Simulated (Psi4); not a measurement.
# SVWN5/def2-SVPD run of CClF3 (SMILES FC(F)(F)Cl)

What is the energy change on altering one bond length of CClF3 at SVWN5/def2-SVPD? 

Program for the calculation: Psi4 1.11.

3 further runs of the same task are left out: 3 that didn't finish.

**Measured values to compare with.**

NIST CCCBDB quotes, for the gas: dipole moment 0.5 D.

The results are compared with them further down.

## (1) Starting point

CClF3 has 5 atoms, charge 0, and is taken as a singlet. As SMILES, `FC(F)(F)Cl`. The coordinates come from a PBE0-D4/def2-TZVP relaxation.

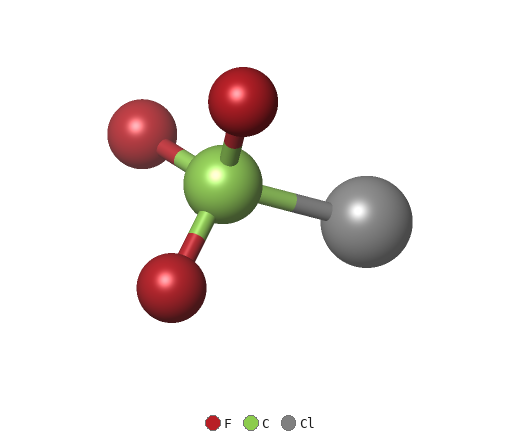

Viewed from a chosen angle; fluorine red, carbon green, chlorine grey.

## (2) The energy at SVWN5/def2-SVPD

cclf3.inp reads:

```
memory 1600 MB

molecule {
  0 1
  F      0.40383447     0.03609377     2.50596581
  C     -0.00415740    -0.15590241     0.04932185
  F     -2.36140177    -0.89686402    -0.31577324
  F      1.53389070    -1.88783640    -0.88533669
  Cl     0.52213133     2.76523624    -1.43241240
  units bohr
  symmetry c1
}

set basis def2-SVPD
set reference rks
set puream true
set e_convergence 1e-09
set d_convergence 1e-08
set scf_type pk
set dft_radial_points 99
set dft_spherical_points 590

energy_value = energy("scf", dft_functional={"name": "SVWN5", "x_functionals": {"LDA_X": {}}, "c_functionals": {"LDA_C_VWN": {}}})
```

On the command line:

```bash
$ psi4 -n 1 cclf3.inp cclf3.out
```

cclf3.out:

```text
[...]
  Running in c1 symmetry.
[...]
  Nuclear repulsion =  251.228625154447599
[...]
  Multiplicity = 1
[...]
  Nalpha       = 25
  Nbeta        = 25
[...]
    Number of basis functions: 116
[...]
   @RKS iter   1:  -793.70743948215363    1.76317e-01   3.90447e-03 ADIIS/DIIS
[...]
   @RKS iter  11:  -793.77364324888629   -2.95586e-12   2.66436e-09 DIIS
[...]
    Orbital Energies [Eh]
    ---------------------
    Doubly Occupied:
       1A   -100.330945     2A    -24.176449     3A    -24.176433
       4A    -24.176419     5A    -10.101453     6A     -9.190620
       7A     -7.058440     8A     -7.045772     9A     -7.045772
      10A     -1.248633    11A     -1.150442    12A     -1.150421
      13A     -0.832319    14A     -0.656394    15A     -0.590227
      16A     -0.590220    17A     -0.555638    18A     -0.457742
      19A     -0.457739    20A     -0.424474    21A     -0.424465
      22A     -0.396926    23A     -0.394007    24A     -0.321813
      25A     -0.321811
[...]
  @RKS Final Energy:  -793.77364324888629
   => Energetics <=
    Nuclear Repulsion Energy =            251.2286251544475988
    One-Electron Energy =               -1601.8361140638437519
    Two-Electron Energy =                 618.0290880305221890
    DFT Exchange-Correlation Energy =     -61.1952423700123873
    Empirical Dispersion Energy =           0.0000000000000000
    VV10 Nonlocal Energy =                  0.0000000000000000
    Total Energy =                       -793.7736432488862874
[...]
 Multipole Moments:
 ------------------------------------------------------------------------------------
     Multipole            Electronic (a.u.)      Nuclear  (a.u.)        Total (a.u.)
 ------------------------------------------------------------------------------------
 L = 1.  Multiply by 2.5417464519 to convert [e a0] to [Debye]
 Dipole X            :         -0.1327779            0.1522480            0.0194701
 Dipole Y            :         -0.7371800            0.8448433            0.1076633
 Dipole Z            :          0.3739964           -0.4285312           -0.0545348
 Magnitude           :                                                    0.1222478
[...]
```

It took 12 s on 1 thread of Intel Xeon Platinum 8375C at 2.90GHz (Ice Lake), shared host; peak memory 0.67 GiB.

## (3) The distorted shape at the same level

calc.py reads:

```python
import psi4

psi4.set_memory(1600000000)
psi4.set_num_threads(1)
psi4.core.set_output_file('output.dat', False)

molecule = psi4.geometry("""
F     -0.009092    -1.217498     1.953359
C     -0.224992    -1.319098     0.653359
F     -1.472392    -1.711198     0.460159
F      0.588908    -2.235598     0.158759
Cl     0.276300     1.463300    -0.758000
units angstrom
symmetry c1
""")

psi4.set_options({
    'basis': 'def2-SVPD',
    'reference': 'rks',
    'puream': True,
    'e_convergence': 1e-09,
    'd_convergence': 1e-08,
    'scf_type': 'pk',
    'dft_radial_points': 99,
    'dft_spherical_points': 590,
})

energy_value = psi4.energy('scf', dft_functional={"name": "SVWN5", "x_functionals": {"LDA_X": {}}, "c_functionals": {"LDA_C_VWN": {}}})
print('E =', round(energy_value, 9))
for k, v in sorted(psi4.core.scalar_variables().items()):
    print(f'{k:45s} {v:18.10f}')
```

On the command line:

```bash
$ python calc.py
```

output.dat:

```text
[...]
  Running in c1 symmetry.
[...]
  Nuclear repulsion =  205.325109922870837
[...]
  Multiplicity = 1
[...]
  Nalpha       = 25
  Nbeta        = 25
[...]
    Number of basis functions: 116
[...]
   @RKS iter   1:  -793.39594328302940    3.98223e-02   4.93689e-03 DIIS/ADIIS
[...]
   @RKS iter  18:  -793.63684206654921   -3.06954e-12   2.32680e-09 DIIS
[...]
    Orbital Energies [Eh]
    ---------------------
    Doubly Occupied:
       1A   -100.286238     2A    -24.230782     3A    -24.230753
       4A    -24.230742     5A    -10.136821     6A     -9.142371
       7A     -7.011631     8A     -6.997583     9A     -6.997583
      10A     -1.288188    11A     -1.193678    12A     -1.193658
      13A     -0.707462    14A     -0.701891    15A     -0.626690
      16A     -0.626684    17A     -0.580133    18A     -0.499872
      19A     -0.499869    20A     -0.462412    21A     -0.462404
      22A     -0.437813    23A     -0.310625    24A     -0.269033
      25A     -0.269033
[...]
  @RKS Final Energy:  -793.63684206654921
   => Energetics <=
    Nuclear Repulsion Energy =            205.3251099228708370
    One-Electron Energy =               -1509.6825232117766973
    Two-Electron Energy =                 571.6764816925926880
    DFT Exchange-Correlation Energy =     -60.9559104702360059
    Empirical Dispersion Energy =           0.0000000000000000
    VV10 Nonlocal Energy =                  0.0000000000000000
    Total Energy =                       -793.6368420665492067
[...]
 Multipole Moments:
 ------------------------------------------------------------------------------------
     Multipole            Electronic (a.u.)      Nuclear  (a.u.)        Total (a.u.)
 ------------------------------------------------------------------------------------
 L = 1.  Multiply by 2.5417464519 to convert [e a0] to [Debye]
 Dipole X            :         -0.4375819            0.2289740           -0.2086079
 Dipole Y            :         -2.4288519            1.2707078           -1.1581441
 Dipole Z            :          1.2320876           -0.6445491            0.5875385
 Magnitude           :                                                    1.3153009
[...]
```

On the terminal:

```text
E = -793.636842067
CURRENT ENERGY                                   -793.6368420665
CURRENT REFERENCE ENERGY                         -793.6368420665
DD SOLVATION ENERGY                                 0.0000000000
DFT FUNCTIONAL TOTAL ENERGY                      -793.6368420665
DFT TOTAL ENERGY                                 -793.6368420665
DFT VV10 ENERGY                                     0.0000000000
DFT XC ENERGY                                     -60.9559104702
GRID ELECTRONS ALPHA                               24.9999998171
GRID ELECTRONS BETA                                24.9999998171
GRID ELECTRONS TOTAL                               49.9999996342
NUCLEAR REPULSION ENERGY                          205.3251099229
ONE-ELECTRON ENERGY                             -1509.6825232118
PCM POLARIZATION ENERGY                             0.0000000000
PE ENERGY                                           0.0000000000
SCF ITERATION ENERGY                             -793.6368420665
SCF ITERATIONS                                     18.0000000000
SCF TOTAL ENERGY                                 -793.6368420665
TWO-ELECTRON ENERGY                               571.6764816926
XC GRID RADIAL POINTS                              99.0000000000
XC GRID SPHERICAL POINTS                          590.0000000000
XC GRID TOTAL POINTS                           283812.0000000000
```

It took 16 s on 1 thread of Intel Xeon Platinum 8375C at 2.90GHz (Ice Lake), shared host; peak memory 0.66 GiB.

## (4) What came out

At SVWN5/def2-SVPD:

| quantity | value |
| --- | --- |
| first shape: total energy | -793.77364 Eh |
| first shape: dipole moment | 0.31 D |
| first shape: HOMO energy | -8.76 eV |
| first shape: LUMO energy | -1.48 eV |
| first shape: HOMO–LUMO gap | 7.28 eV |
| distorted shape: total energy | -793.63684 Eh |
| distorted shape: dipole moment | 3.34 D |
| distorted shape: HOMO energy | -7.32 eV |
| distorted shape: LUMO energy | -7.09 eV |
| distorted shape: HOMO–LUMO gap | 0.23 eV |
| energy change with the C2–Cl5 bond stretched from 1.756 to 3.160 Å | 3.723 eV |

What this shows: One bond (distorted shape) is far stretched, which a spin-restricted single reference describes badly; a broken-symmetry solution may lie lower. With the C2–Cl5 bond stretched from 1.756 to 3.160 Å the energy rises by 3.72 eV (359 kJ/mol). The first shape isn't relaxed at this level, so the change isn't measured from a minimum. A restricted reference can't describe the breaking bond well at this length. Experiment gives 0.50 D for the dipole moment (NIST CCCBDB), so the computed value is 0.19 D (38 %) too low.
